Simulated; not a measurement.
# Which axis? Three views of B

B (space group P6/mmm, No. 191), a = 1.695 Å and c = 3.406 Å. The picture shows the structure after relaxing cell and atoms with LDA.

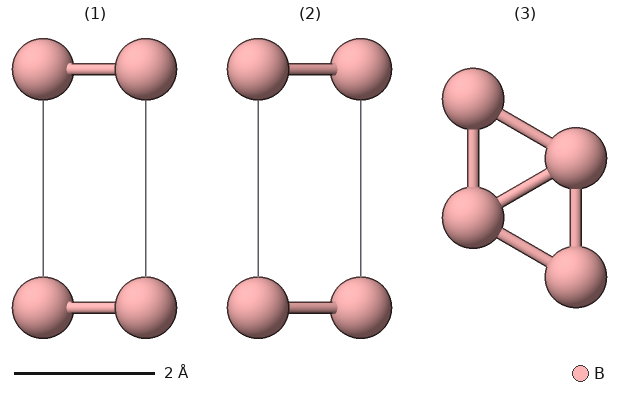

**Which panel looks down c?** Panel (3). Down c the outline of a hexagonal cell is a rhombus with angles of 60° and 120°, 1.70 Å on a side. The other two show rectangles of 1.47 by 3.41 Å, since a and b make an angle of 120° and so one of them is seen foreshortened.

Atoms that lie behind one another merge in such a view: the 8 balls drawn show at 4 places down a, 4 places down b and 4 places down c.

The structure is taken as given: this run doesn't tell whether it is the form that the compound takes at room conditions.

The underlying crystal structure is not the ambient form of B, or its cell was measured under non-ambient conditions.

Cost of the run (cell relaxation, LDA, B, 1 atom, k-mesh 24×24×10, cutoff 420 eV): 5.6 s of wall time on 4 threads of Arm Neoverse V1, shared host.
